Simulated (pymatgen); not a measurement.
# EuZn₂As₂ seen with X-rays and with neutrons

EuZn₂As₂ (space group P3̄m1, No. 164), a = 4.207 Å and c = 7.088 Å (computed by DFT). Both patterns were computed from this one structure by kinematic theory, for Mo Kα radiation (0.7107 Å) and neutrons of 1.909 Å (nuclear scattering alone). The axis d doesn’t depend on the wavelength, so lines of the same planes stand at the same place.

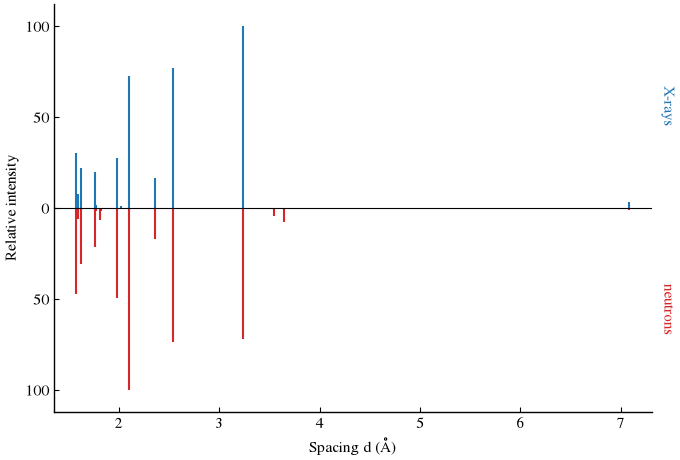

In the range that both cover, (011) (d = 3.240 Å) is the strongest line with X-rays and (110) (d = 2.103 Å) with neutrons. (110) goes from 73 % with X-rays to 100 % with neutrons. (011) goes from 100 % with X-rays to 72 % with neutrons. X-rays scatter from electrons, so Eu with 63 of them outweighs Zn with 30, and the atoms' scattering falls off towards small d. Neutrons scatter from nuclei, without such a fall-off, and with scattering lengths that have nothing to do with the number of electrons: 7.2 fm for Eu, 6.6 fm for As and 5.7 fm for Zn. The X-ray pattern was computed with the atoms at rest, the neutron pattern with a B factor of 1.0 Å². Both patterns are scaled to their strongest line in the range shown; lines under about 1 % are missing.

What the underlying runs cost (pymatgen, EuZn2As2), all on 1 thread of Intel Xeon 6975P-C (Granite Rapids), shared host:

| run | wall time |
| --- | --- |
| X-ray powder pattern | 1.1 s |
| neutron powder pattern | 1.1 s |
